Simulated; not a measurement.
# Resistivity of Ag from phonon scattering

Silver (Ag, space group Fm3̄m, No. 225); a = 4.151 Å. Computed with PBE: phonons by linear response on 8 × 8 × 8 wavevectors and couplings interpolated to a 40 × 40 × 40 mesh, at the computed lattice constants.

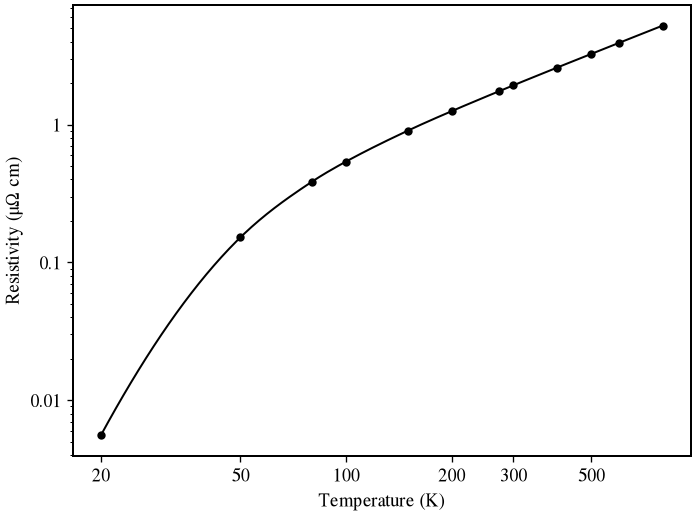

At 300 K scattering by phonons gives 1.93 μΩ cm. The measured resistivity of Ag is 1.63 μΩ cm, so the calculation is 18 % too high. Above room temperature the resistivity rises as T to the power 1.02, in proportion to T, as the number of phonons does. Between 20 and 50 K the resistivity rises as T to the power 3.6: fewer phonons are excited, and those that are scatter electrons through small angles. Impurities, defects and surfaces, which add to the resistivity of a real sample, are left out.

Measured cost: 2.6 min on 1 × NVIDIA GB200 (shared by up to 2 runs) with 16 threads of Arm Neoverse V2, shared host (DFPT phonons and electron-phonon coupling, PBE, Ag, 1 atom, k-mesh 24×24×24, cutoff 420 eV, q-mesh 8×8×8, dense mesh 40×40×40).
